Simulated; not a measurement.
# CH2Cl2 on GaSb (110), part 3 of 4

Aim: for GaSb, adsorb CH2Cl2 from several starts and take the binding apart.

DFT PBE+D3(BJ), scalar-relativistic, plane waves, PAW. The steps go on from the part before.

**4. CH2Cl2, flat, over a top (Sb) site**

The COD entry's cell or inner coordinates are ideal or old and differ from later refinements, so a difference from it is no clean test against experiment.

The input, input.yaml:

```yaml
crystal:
  lattice:
    - [8.6680824697, 0.0, 0.0]
    - [0.0, 6.1292598942, 0.0]
    - [0.0, 0.0, 26.3126618523]
  atoms:
    - { symbol: Ga, position: [0.25, 0.5, 0.3040361346] }
    - { symbol: Ga, position: [0.75, 0.5, 0.3040361346] }
    - { symbol: Sb, position: [0.5, 0.25, 0.3040361346] }
    - { symbol: Sb, position: [0.0, 0.25, 0.3040361346] }
    - { symbol: Ga, position: [0.5, 0.0, 0.3863927061] }
    - { symbol: Ga, position: [0.0, 0.0, 0.3863927061] }
    - { symbol: Sb, position: [0.75, 0.75, 0.3863927061] }
    - { symbol: Sb, position: [0.25, 0.75, 0.3863927061] }
    - { symbol: Ga, position: [0.75, 0.5081177981, 0.474114513] }
    - { symbol: Ga, position: [0.25, 0.5081177981, 0.474114513] }
    - { symbol: Sb, position: [0.0, 0.257636995, 0.4685631457] }
    - { symbol: Sb, position: [0.5, 0.257636995, 0.4685631457] }
    - { symbol: Ga, position: [0.0, -0.0593649517, 0.5357912963] }
    - { symbol: Ga, position: [0.5, -0.0593649517, 0.5357912963] }
    - { symbol: Sb, position: [0.25, 0.7227452507, 0.5630036827] }
    - { symbol: Sb, position: [0.75, 0.7227452507, 0.5630036827] }
    - { symbol: Cl, position: [1.0050203407, 0.7234803021, 0.6886390144] }
    - { symbol: C, position: [0.805621843, 0.7915365422, 0.6886390144] }
    - { symbol: Cl, position: [0.784521688, 1.0800779007, 0.6886390144] }
    - { symbol: H, position: [0.75, 0.7227452507, 0.6542145231] }
    - { symbol: H, position: [0.75, 0.7227452507, 0.7230635057] }
basis:
  ecutwfc: 420
kpoints:
  mp_grid: { grid: [2, 3, 1] }
hamiltonian:
  xc: pbe
  dispersion: d3bj
scf:
  occupations: { method: gaussian, width: 0.1 }
output:
  forces: true
  eigenvalues: true
  write_density: true
  write_potential: true
  elf: true
  volumetric_format: npy
relax:
  adjacent_minimum: "off"
  f_tol: 0.04
  max_steps: 100
  constraints: [{ sites: [0, 1, 2, 3, 4, 5, 6, 7] }]
efield:
  axis: 3
  dipole_correction: true
  ramp_width: 0.04
```

Command:

```bash
$ dft run input.yaml --threads 4 --pin off --max-ram 10240MiB --backend cpu --events-out ev --progress --plain --runs-dir out
```

Standard output:

```text
Warning: RAYON_NUM_THREADS=4 ignored (pool sized by the plan → 4); use --threads N
Engine: dft, x86_64-unknown-linux-gnu
Pseudopotentials: kind: paw
Pseudopotential: Ga, paw, valence charge 13, recommended cutoff 420 eV (normal), Ga.paw
Pseudopotential: Sb, paw, valence charge 15, recommended cutoff 420 eV (normal), Sb.paw
Pseudopotential: Cl, paw, valence charge 7, recommended cutoff 420 eV (normal), Cl.paw
Pseudopotential: C, paw, valence charge 4, recommended cutoff 420 eV (normal), C.paw
Pseudopotential: H, paw, valence charge 1, recommended cutoff 420 eV (normal), H.paw
Functional definition: PBE
  parameter kappa = 0.804
  parameter beta = 0.06672455060314922
  exchange = pbe_x(kappa = kappa, mu = beta*pi^2/3)
  correlation = pbe_c(beta = beta)
Crystal: 21 atoms, lattice volume = 1397.964 Å³
Basis set: ecut = 420 eV, 27355 PW (Γ), exchange–correlation on 120×90×360 points (8 copies of the dense FFT grid, shifted against one another)
Bands: 147, of which v1, the nominal top of the filled ones, is band 122 counted from 1 (121 counted from 0)
Symmetry: 1 space group operations
Space group: P1 (ITA 1), of the structure as read, at distance tolerance 1.1e-4 Å
k-points: 4 of 6 (time reversal used)
Non-local potential: Ga, projectors of the file, l = 0: 2, l = 1: 2, l = 2: 3, l = 3: 1
Non-local potential: Sb, projectors of the file, l = 0: 2, l = 1: 2, l = 2: 2, l = 3: 2
Non-local potential: Cl, projectors of the file, l = 0: 2, l = 1: 2, l = 2: 2
Non-local potential: C, projectors of the file, l = 0: 2, l = 1: 2, l = 2: 1
Non-local potential: H, projectors of the file, l = 0: 2, l = 1: 1
PAW form: soft (Blöchl's): semilocal exchange-correlation on the pseudo side does not see the compensation charge
PAW one-centre angular grid: Ga, 590 points (default); XC on 64 Gauss nodes
PAW one-centre angular grid: Sb, 590 points (default); XC on 64 Gauss nodes
PAW one-centre angular grid: Cl, 110 points (default); XC on 64 Gauss nodes
PAW one-centre angular grid: C, 110 points (default); XC on 64 Gauss nodes
PAW one-centre angular grid: H, 110 points (default); XC on 64 Gauss nodes
Initial density: superposition of atomic densities (neutral atoms: chi_scale 0, normalization atom), corrected by the library's trained network
Initial wavefunctions: pseudopotential atomic-orbital guess
Functional: x = pbe(κ = 0.804, μ = 0.2195149727645171), c = pbe(β = 0.06672455060314922)
SCF iter   1: F=—  HF=-84584.998873 eV  |F-HF|=—  |Δ(HF+E_count)|=         —  Δρ=2.04e-3  dr2=3.45e-1  ethr=1.77e-3  p=-0.026 e·Å  D=-3.34e-3 V/Å  ΔV_dip=0.09 eV  dr2_dipole=3.49e-2  V_vac-E_F(+/−)=4.61/4.52 eV  ⟨swp⟩=6.2  Hψ=2469  notcnv=0  defer=13
efield: sawtooth ramp at fractional position 0.9935 (placed from the atoms, in the widest stretch of the axis that holds none; the zero of the levels goes with the place), width 0.0400; the density the first Hamiltonian is built on has a dipole p = -0.026 e·Å; the dipole correction subtracts the counter field D = -3.34e-3 V/Å, which shifts the + side's vacuum level by +0.09 eV against the − side's; the planar-averaged density in the ramp window peaks in size at 5.7e-6 e/Å³
preconditioner: auto → Resta (q_TF=auto, 2.040 Å⁻¹)  ε∞=2.0  [insulator: Δε(μ)=0.380 eV  Ē_g=13.015 eV  σ=0.100 eV  W_gap=0.99  n_scr=190 (ndim 8)  ℏωp=12.7 eV  f_vac=0.576  D(μ)=0.17/eV (n_scr^D=0)  ε∞_Penn≈2.0  vacuum switching on, ρ_ref=1.2e-2 e/Å³]
SCF iter   2: F=—  HF=-84585.075164 eV  |F-HF|=—  |Δ(HF+E_count)|=   7.63e-2  Δρ=1.98e-3  dr2=1.65e0  ethr=1.41e-4  p=-0.198 e·Å  D=-2.56e-2 V/Å  ΔV_dip=0.67 eV  dr2_dipole=7.92e-1  V_vac-E_F(+/−)=4.89/4.22 eV  ⟨swp⟩=2.5  Hψ=824  notcnv=0  defer=68
preconditioner: auto → LDOS  [insulator: Δε(μ)=0.162 eV  Ē_g=13.021 eV  σ=0.100 eV  W_gap=0.73  n_scr=190 (ndim 8)  ℏωp=12.7 eV  f_vac=0.576  D(μ)=3.21/eV (n_scr^D=4)  ε∞_Penn≈2.0  β→1.0]
SCF iter   3: F=—  HF=-84584.958968 eV  |F-HF|=—  |Δ(HF+E_count)|=   1.16e-1  Δρ=9.56e-4  dr2=7.33e-2  ethr=1.41e-4  p=0.131 e·Å  D=1.70e-2 V/Å  ΔV_dip=-0.45 eV  dr2_dipole=3.51e-2  V_vac-E_F(+/−)=4.01/4.46 eV  ⟨swp⟩=2.0  Hψ=674  notcnv=0  defer=68
SCF iter   4: F=—  HF=-84584.948487 eV  |F-HF|=—  |Δ(HF+E_count)|=   1.05e-2  Δρ=4.44e-4  dr2=1.37e-2  ethr=3.01e-5  p=0.047 e·Å  D=6.05e-3 V/Å  ΔV_dip=-0.16 eV  dr2_dipole=1.86e-3  V_vac-E_F(+/−)=4.26/4.42 eV  ⟨swp⟩=2.0  Hψ=797  notcnv=0  defer=62
SCF iter   5: F=—  HF=-84584.946507 eV  |F-HF|=—  |Δ(HF+E_count)|=   1.98e-3  Δρ=1.62e-4  dr2=1.54e-3  ethr=5.60e-6  p=0.054 e·Å  D=6.93e-3 V/Å  ΔV_dip=-0.18 eV  dr2_dipole=3.25e-4  V_vac-E_F(+/−)=4.23/4.42 eV  ⟨swp⟩=2.0  Hψ=845  notcnv=0  defer=62
SCF iter   6: F=—  HF=-84584.946287 eV  |F-HF|=—  |Δ(HF+E_count)|=   2.20e-4  Δρ=5.64e-5  dr2=1.36e-4  ethr=6.30e-7  p=0.049 e·Å  D=6.32e-3 V/Å  ΔV_dip=-0.17 eV  dr2_dipole=1.23e-5  V_vac-E_F(+/−)=4.25/4.41 eV  ⟨swp⟩=2.0  Hψ=925  notcnv=0  defer=62
SCF iter   7: F=-84584.946295 eV  HF=-84584.946290 eV  |F-HF|=4.67e-6  |Δ(HF+E_count)|=   3.02e-6  Δρ=2.04e-5  dr2=1.08e-5  ethr=1.64e-8  p=0.047 e·Å  D=6.13e-3 V/Å  ΔV_dip=-0.16 eV  dr2_dipole=4.03e-8  V_vac-E_F(+/−)=4.25/4.41 eV  ⟨swp⟩=20.8  Hψ=6332  notcnv=0
SCF 1 converged in 7 iterations: F = -84584.946295 eV  dr2 = 1.08e-5
relax step   1: F+E_penalty+E_count = -84584.94629490 eV  Δ(F+E_penalty+E_count) = +0.000e0 eV  max|allowed force component| = 6.923e-1 eV/Å  Δτ_max = 0.0000 Å  (7 SCF iters, dr2 threshold 4.00e-5 eV, accepted)
[... from here on, the SCF cycles and remarks between the steps are left out, and one step in 2 is shown ...]
relax step   2: F+E_penalty+E_count = -84585.03980838 eV  Δ(F+E_penalty+E_count) = -9.351e-2 eV  max|allowed force component| = 4.103e-1 eV/Å  Δτ_max = 0.1958 Å  (6 SCF iters, dr2 threshold 3.00e-5 eV, accepted)
relax step   4: F+E_penalty+E_count = -84585.09265805 eV  Δ(F+E_penalty+E_count) = -1.571e-2 eV  max|allowed force component| = 1.559e-1 eV/Å  Δτ_max = 0.2000 Å  (6 SCF iters, dr2 threshold 2.78e-5 eV, accepted)
relax step   6: F+E_penalty+E_count = -84585.10832016 eV  Δ(F+E_penalty+E_count) = -6.467e-3 eV  max|allowed force component| = 1.074e-1 eV/Å  Δτ_max = 0.1517 Å  (6 SCF iters, dr2 threshold 1.91e-5 eV, accepted)
relax step   8: F+E_penalty+E_count = -84585.11414382 eV  Δ(F+E_penalty+E_count) = -3.303e-9 eV  max|allowed force component| = 3.362e-2 eV/Å  Δτ_max = 0.0000 Å  (3 SCF iters, accepted)
relax step  10: F+E_penalty+E_count = -84585.12334352 eV  Δ(F+E_penalty+E_count) = -4.680e-3 eV  max|allowed force component| = 1.502e-1 eV/Å  Δτ_max = 0.1344 Å  (6 SCF iters, dr2 threshold 2.69e-5 eV, accepted)
relax step  12: F+E_penalty+E_count = -84585.14262654 eV  Δ(F+E_penalty+E_count) = -9.413e-3 eV  max|allowed force component| = 5.205e-2 eV/Å  Δτ_max = 0.1944 Å  (7 SCF iters, dr2 threshold 1.91e-6 eV, accepted)
relax step  14: F+E_penalty+E_count = -84585.16391156 eV  Δ(F+E_penalty+E_count) = -1.122e-2 eV  max|allowed force component| = 8.979e-2 eV/Å  Δτ_max = 0.1937 Å  (7 SCF iters, dr2 threshold 1.76e-6 eV, accepted)
relax step  16: F+E_penalty+E_count = -84585.19024301 eV  Δ(F+E_penalty+E_count) = -1.392e-2 eV  max|allowed force component| = 1.128e-1 eV/Å  Δτ_max = 0.1901 Å  (6 SCF iters, dr2 threshold 1.39e-5 eV, accepted)
relax step  18: F+E_penalty+E_count = -84585.22128869 eV  Δ(F+E_penalty+E_count) = -1.603e-2 eV  max|allowed force component| = 1.252e-1 eV/Å  Δτ_max = 0.1963 Å  (6 SCF iters, dr2 threshold 1.50e-5 eV, accepted)
relax step  20: F+E_penalty+E_count = -84585.24723715 eV  Δ(F+E_penalty+E_count) = -1.095e-2 eV  max|allowed force component| = 1.155e-1 eV/Å  Δτ_max = 0.1950 Å  (7 SCF iters, dr2 threshold 5.81e-6 eV, accepted)
relax step  22: F+E_penalty+E_count = -84585.26614424 eV  Δ(F+E_penalty+E_count) = -7.617e-3 eV  max|allowed force component| = 1.180e-1 eV/Å  Δτ_max = 0.1960 Å  (6 SCF iters, dr2 threshold 1.92e-5 eV, accepted)
relax step  24: F+E_penalty+E_count = -84585.27513019 eV  Δ(F+E_penalty+E_count) = -3.553e-3 eV  max|allowed force component| = 1.368e-1 eV/Å  Δτ_max = 0.1949 Å  (7 SCF iters, dr2 threshold 8.13e-6 eV, accepted)
relax step  26: F+E_penalty+E_count = -84585.28040900 eV  Δ(F+E_penalty+E_count) = -3.145e-3 eV  max|allowed force component| = 7.440e-2 eV/Å  Δτ_max = 0.1953 Å  (7 SCF iters, dr2 threshold 9.78e-6 eV, accepted)
relax step  28: F+E_penalty+E_count = -84585.28548787 eV  Δ(F+E_penalty+E_count) = -2.729e-3 eV  max|allowed force component| = 1.139e-1 eV/Å  Δτ_max = 0.1918 Å  (6 SCF iters, dr2 threshold 2.83e-6 eV, accepted)
relax step  30: F+E_penalty+E_count = -84585.29272436 eV  Δ(F+E_penalty+E_count) = -3.672e-3 eV  max|allowed force component| = 1.608e-1 eV/Å  Δτ_max = 0.1946 Å  (7 SCF iters, dr2 threshold 9.01e-6 eV, accepted)
relax step  32: F+E_penalty+E_count = -84585.30207048 eV  Δ(F+E_penalty+E_count) = -5.528e-3 eV  max|allowed force component| = 1.971e-1 eV/Å  Δτ_max = 0.1619 Å  (6 SCF iters, dr2 threshold 4.74e-5 eV, accepted)
relax step  34: F+E_penalty+E_count = -84585.31572918 eV  Δ(F+E_penalty+E_count) = -6.696e-3 eV  max|allowed force component| = 1.472e-1 eV/Å  Δτ_max = 0.1948 Å  (6 SCF iters, dr2 threshold 1.96e-5 eV, accepted)
relax step  36: F+E_penalty+E_count = -84585.32367272 eV  Δ(F+E_penalty+E_count) = -3.195e-3 eV  max|allowed force component| = 1.356e-1 eV/Å  Δτ_max = 0.1700 Å  (6 SCF iters, dr2 threshold 1.68e-5 eV, accepted)
relax step  38: F+E_penalty+E_count = -84585.32567709 eV  Δ(F+E_penalty+E_count) = -1.979e-6 eV  max|allowed force component| = 2.739e-2 eV/Å  Δτ_max = 0.0000 Å  (4 SCF iters, accepted)
relax step  39: F+E_penalty+E_count = -84585.32630700 eV  Δ(F+E_penalty+E_count) = -6.299e-4 eV  max|allowed force component| = 1.638e-2 eV/Å  Δτ_max = 0.0892 Å  (7 SCF iters, accepted)
WARN: The output density's exchange-correlation potential varies sharply where the density is thin. Do not read a vacuum level from v_tot or v_xc, or from such a field of the output density. On a cell that repeats whose density bears no net charge and no dipole along the vacuum's axis use v_es (v_loc + v_h of the components); under efield.dipole_correction with no amplitude use v_es + v_field, which holds any external_charges[].barrier, or the levels of the report's work_function block, which leave it out; under a non-zero efield.amplitude the vacuum is tilted and has no level; on a cell that repeats and bears such a dipole with no correction it is tilted too, and efield.dipole_correction with no amplitude gives each side of its ramp a level where efield: is served; in a cell that repeats whose density bears a net charge (total_charge, or a fill off its count) it is curved and has none; of a slab under crystal.periodic whose density bears no net charge use v_es, which has a level on each side, short of where the two are joined; of another it falls or rises all the way out and has none; of a slab beside external_charges read slab_vacuum_level instead, which it has where they leave it neutral. The grid or the basis barely resolves most such structure, and the values can differ between equally converged runs; as a rule a tighter scf.convergence.dr2_threshold does not remove it. Where the density itself ripples (under the LDA too) a higher basis.ecutwfc lessens it. The files hold the spikes' plane waves up to the density's cutoff. Files: v_tot_of_output_density and the like, and their columns of v_z.tsv (output.write_potential); v_xc_of_output_density and the like, and their columns of v_comp_z.tsv (output.write_potential_components). Measured: with its Gaussian average of σ = 0.25 Å subtracted twice, the exchange-correlation potential is over 0.1 eV at 1147 of the grid points where the equally averaged density (valence and model cores) is under 1e-3 e/Å³, and 0.592 eV at the most among them, at an averaged density of 8.4e-4 e/Å³. The input density's (outcome.potential() and, of a run that writes arrays, v_tot and v_xc) is over 0.1 eV, so measured, at 1148 points of its own thin density, 0.592 eV at the most. See output.write_potential in the manual, Limitations
SCF converged after 7 iterations
Free energy (F): -84585.326307 eV
Harris-Foulkes:  -84585.326307 eV  (|F-HF|=5.40e-9)
Internal energy: -84585.323380 eV  (E = F + TS)
E sigma→0 (E₀):  -84585.324843 eV
Entropy (-TS):   -0.002927 eV (-0.139 meV/atom)
Fermi energy:    0.106308 eV
Dipole field:    D = 0.011274 V/Å  (p = 0.087099 e·Å, saw-weighted, corrected)
Work function:   Φ+ = 4.1238 eV   Φ− = 4.4204 eV
Levels:          The Fermi level and band energies are counted from a zero that moves with the ramp; work functions are not
--- Per-component energies (eV) ---
  E_band       = -3941.950923
  E_kinetic    = 3011.520963
  E_local      = -207455.866625  (includes V_loc(G=0)·N_el)
  E_nonlocal   = 6377.145212
  E_hartree    = 101453.582391
  E_xc         = -1932.423505
  E_vxc        = -1548.547138  (∫ρ·V_xc dr)
  E_paw        = -53926.270879  (= ΣΔE_a)
  E_vpaw       = -7238.212945  (= ΣTr[D̂ρ^β])
  E_aug_tail   = -0.003510  (compensation charges beyond the density's cutoff)
  E_efield     = 0.000491  (sawtooth field / dipole correction)
  E_vefield    = 4.840211  (∫n·V_field dr)
  E_ewald      = 67891.258630
  E_disp       = -4.266548  (pairwise vdW)
  E_smearing   = -0.002927  (= −TS)
  E_closure    = 0.000000  (closes the sum)
  Σ components = -84585.326307   (vs F -84585.326307, Δ=0.00e0)
--- Forces (eV/Å), atoms counted from 1 ---
  atom   1  Ga    -0.00931099    -0.64864432     0.96093262
  atom   2  Ga     0.01048685    -0.64680843     0.96064744
  atom   3  Sb     0.00045109     0.02587197    -1.14588019
  atom   4  Sb     0.00058360     0.02086402    -1.16737986
  atom   5  Ga     0.00035973     0.27822592     0.30040602
  atom   6  Ga     0.00084084     0.28058782     0.28049631
  atom   7  Sb     0.00832218     0.34656348    -0.10433282
  atom   8  Sb    -0.00493210     0.34477848    -0.08104060
  atom   9  Ga     0.00161373     0.00000295    -0.00068583
  atom  10  Ga    -0.00135713     0.00237991    -0.00073892
  atom  11  Sb    -0.00119467    -0.00273694    -0.00258532
  atom  12  Sb     0.00072154     0.00089753     0.00181423
  atom  13  Ga     0.00040128    -0.00084085    -0.00271072
  atom  14  Ga    -0.00156888    -0.00215009     0.00134201
  atom  15  Sb     0.00195007     0.00271731     0.00157125
  atom  16  Sb    -0.00195652    -0.00004097    -0.00315104
  atom  17  Cl     0.00056599    -0.00083851    -0.00164422
  atom  18  C     -0.01063578     0.00999654    -0.01348978
  atom  19  Cl    -0.00863390    -0.00110869     0.00470367
  atom  20  H      0.01070743     0.00231498     0.01638105
  atom  21  H      0.00275008    -0.01205707    -0.00445426
  max |Σ_I F_I| component: 2.01e-4 eV/Å
--- Band table (eV) ---
[... 4 lines left out ...]
--- Relaxed structure (39 steps of the walk, 39 accepted, 0 SCFs on fresh bases) ---
  F+E_penalty+E_count = -84585.32630700 eV   max|allowed force component| = 1.638e-2 eV/Å
  atoms:
    - { symbol: Ga, position: [0.25, 0.5, 0.3040361346] }
    - { symbol: Ga, position: [0.75, 0.5, 0.3040361346] }
    - { symbol: Sb, position: [0.5, 0.25, 0.3040361346] }
    - { symbol: Sb, position: [0.0, 0.25, 0.3040361346] }
    - { symbol: Ga, position: [0.5, 0.0, 0.3863927061] }
    - { symbol: Ga, position: [0.0, 0.0, 0.3863927061] }
    - { symbol: Sb, position: [0.75, 0.75, 0.3863927061] }
    - { symbol: Sb, position: [0.25, 0.75, 0.3863927061] }
    - { symbol: Ga, position: [0.7513218816047085, 0.507636705422678, 0.47381078521199904] }
    - { symbol: Ga, position: [0.24985769140052855, 0.5085270145181607, 0.47418121204201413] }
    - { symbol: Sb, position: [0.000805940032550792, 0.2561816729799436, 0.46831795605489823] }
    - { symbol: Sb, position: [0.5002973106294192, 0.25901229524750385, 0.4685169690166663] }
    - { symbol: Ga, position: [0.0019778450970669333, -0.04993703989608679, 0.5387273415327413] }
    - { symbol: Ga, position: [0.4982580117384832, -0.058350163058022465, 0.535297317924815] }
    - { symbol: Sb, position: [0.2511194812542335, 0.7216628384566558, 0.5631302103176232] }
    - { symbol: Sb, position: [0.7493087295401009, 0.7262647380115386, 0.561974092110682] }
    - { symbol: Cl, position: [0.7744477344723101, 1.0440489551762338, 0.695584994902861] }
    - { symbol: C, position: [0.8096538800680574, 1.238724370904084, 0.647274856904807] }
    - { symbol: Cl, position: [1.00618640504811, 1.2359889947322529, 0.625655755563256] }
    - { symbol: H, position: [0.7375183231186971, 1.2003849736392953, 0.614289545324549] }
    - { symbol: H, position: [0.7872015099389876, 1.4024907365158323, 0.6618894066473875] }
```

Wall time 10 min (4 threads of Intel Xeon 6975P-C (Granite Rapids), shared host); peak memory 3.4 GiB.

The steps of the relaxation:

```
step  energy from step 1 (eV/cell)  largest force component (eV/Å)
   1                        0.0000                          0.6923
   2                       -0.0935                          0.4103
   3                       -0.1306                          0.2813
   4                       -0.1464                          0.1559
   5                       -0.1556                          0.2496
   6                       -0.1620                          0.1074
   7                       -0.1678                          0.0336
   8                       -0.1678                          0.0336
   9                       -0.1724                          0.1640
  10                       -0.1770                          0.1502
  11                       -0.1869                          0.0810
  12                       -0.1963                          0.0520
  13                       -0.2064                          0.0654
  14                       -0.2176                          0.0898
  15                       -0.2300                          0.1179
  16                       -0.2439                          0.1128
  17                       -0.2590                          0.1280
  18                       -0.2750                          0.1252
  19                       -0.2900                          0.0977
  20                       -0.3009                          0.1155
  21                       -0.3122                          0.1386
  22                       -0.3198                          0.1180
  23                       -0.3253                          0.1059
  24                       -0.3288                          0.1368
  25                       -0.3310                          0.1163
  26                       -0.3341                          0.0744
  27                       -0.3365                          0.0832
  28                       -0.3392                          0.1139
  29                       -0.3428                          0.1040
  30                       -0.3464                          0.1608
  31                       -0.3502                          0.2178
  32                       -0.3558                          0.1971
  33                       -0.3627                          0.1662
  34                       -0.3694                          0.1472
  35                       -0.3742                          0.1462
  36                       -0.3774                          0.1356
  37                       -0.3794                          0.0267
  38                       -0.3794                          0.0274
  39                       -0.3800                          0.0164
```

Step 1 is the start.

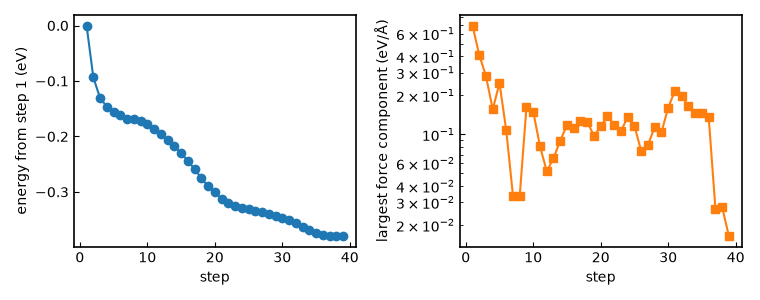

Energy and largest force along the relaxation.

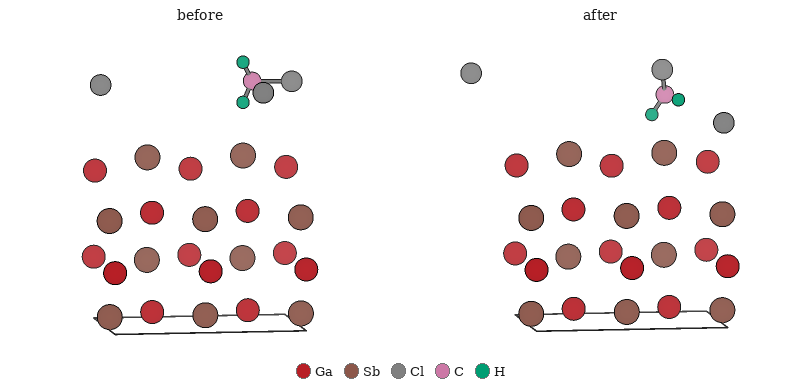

Before and after, at one scale.

Read from this run: gap on the mesh 0.31 eV (a mesh can miss band crossings, so it may be none); dipole along +c 0.087 e·Å per cell.

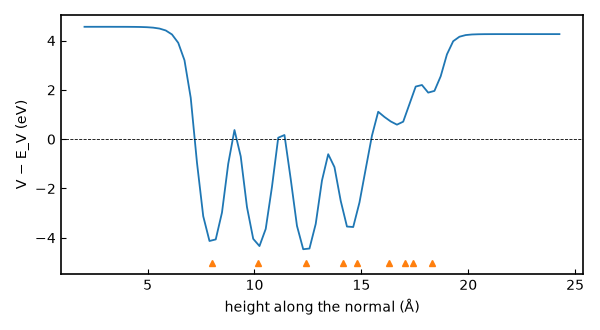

Plane-averaged electrostatic potential energy of an electron across the slab, counted from the valence-band top; triangles mark the atomic planes. The flat parts are the vacuum levels.

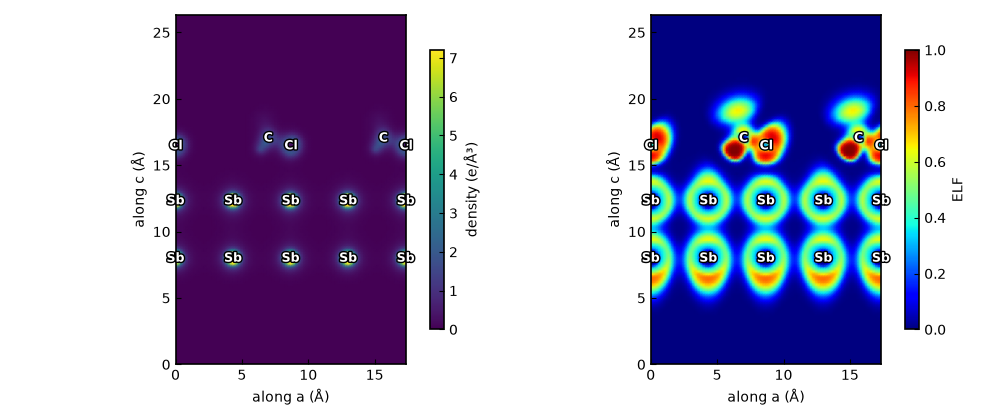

Density (left) and ELF (right) in a lattice plane of the grid's cell (edges 8.67 and 26.31 Å, at 0.236 of the third edge), which holds Sb and C and Cl. Only atoms in the plane are labelled; the density scale stops at 7.21 e/Å³. Both are smooth fields of the valence electrons: close to the nuclei they are not physical.

The highest ELF values outside the cores: 1.00 at H; 0.93 beside Cl, off the lines to its neighbours, 0.8 Å from Cl; 0.88 outside the outer layer, 1.7 Å from Sb.

[end of part 3 of 4]
